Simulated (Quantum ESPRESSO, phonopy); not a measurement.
## BAs: pressure against volume, fitted and tested on a withheld row

System: BAs, 1 B and 1 As in the cell, space group F-43m. From the study “BAs (F-43m): a volume series of phonon spectra”.

Method: DFT PBE, scalar-relativistic, plane waves, GBRV ultrasoft pseudopotentials (Quantum ESPRESSO 7.5). Settings shared by all rows: cutoff 40 Ry. The supercell is 8.5 Å across at its narrowest and was not tested against a larger one: only its own wavevectors are exact, and acoustic branches between them, with the entropy at low temperature, can be off.

Results; the value marked ? is withheld:

```csv
volume (Å³/atom),pressure (GPa)
13.573,4.29
13.783,2.07
13.992,?
14.202,-1.89
14.412,-3.66
14.692,-5.80
```

Fit the rows given and predict the pressure at volume = 13.992 Å³/atom.

**Law.** The bulk modulus is B = −dP/d ln V, and it changes with volume, so the pressure is fitted as a parabola in u = ln(V/14.202). In symbols, P = c0 + c1 u + c2 u², with pressure in GPa.

**Fit.** Least squares on 5 rows gives c0 = -1.8918, c1 = -124.312 and c2 = 267.924.

```csv
volume (Å³/atom),u,computed,fit,computed − fit
13.573,-0.0453,4.29,4.289,0.001
13.783,-0.029947,2.07,2.071,-0.001
14.202,0,-1.89,-1.892,0.002
14.412,0.014678,-3.66,-3.659,-0.001
14.692,0.03392,-5.80,-5.800,0.000
```

At V = 14.202, where u = 0, the slope gives B = −dP/d ln V = 124 GPa. The fit crosses zero pressure at u = -0.0147, V = 13.99 Å³/atom.

**Prediction.** At volume = 13.992 Å³/atom, u = -0.014897, so the law predicts 0.020 GPa. The computed value is 0.01 GPa, 0.010 below the prediction. The row lies between fitted rows, so this is an interpolation. The miss is 8.2 times the rms residual of the fit, 0.001.

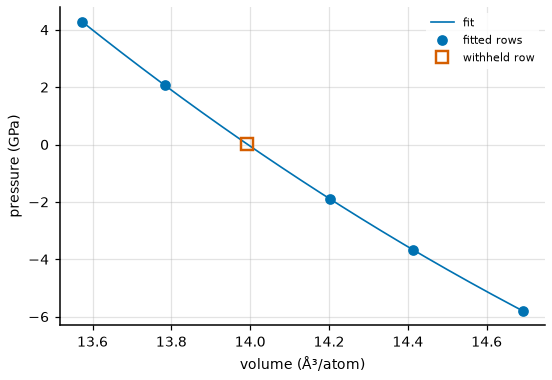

The rows, the fitted law and the withheld row.

Wall times in the study that this comes from, which may hold more runs than are used here (PBE, BAs, cutoff 40 Ry), on shared hosts:

| program | run | atoms | k-mesh | supercell | hardware | runs | wall time |
| --- | --- | --- | --- | --- | --- | --- | --- |
| Quantum ESPRESSO's pw.x | SCF | 2 | 6×6×6 | – | 8 MPI ranks of Arm Neoverse V1 | 1 | 1.2 s |
| Quantum ESPRESSO's pw.x | cell relaxation | 2 | 10×10×10 | – | 8 MPI ranks of Arm Neoverse V1 | 1 | 4.9 s |
| Quantum ESPRESSO's pw.x | SCF | 2 | 12×12×12 | – | 8 MPI ranks of Arm Neoverse V1 | 6 | 2.2 to 2.9 s each |
| Quantum ESPRESSO's ph.x | phonons by linear response | 2 | 12×12×12 | – | 8 MPI ranks of Arm Neoverse V1 | 6 | 19 to 29 s each |
| Quantum ESPRESSO's pw.x | SCF | 54 in the unit cell | 3×3×3 | 3×3×3 | 4 MPI ranks of Arm Neoverse V1 | 7 | 14 to 16 min each |

Each time is that of one step. Some steps read the files of earlier runs, which need not all be listed here.

[Logs are printed without paths, hosts, clocks, repeated set-up lines and the standing remarks that a program may print on its own settings, such as how far it seeks lower states.]

[Hosts, paths, dates, database ids (printed as entryN), source tags and the programs' standing remarks are cut or masked in the printed files.]

[A step with changed settings may run another functional than the one named; its input shows which.]
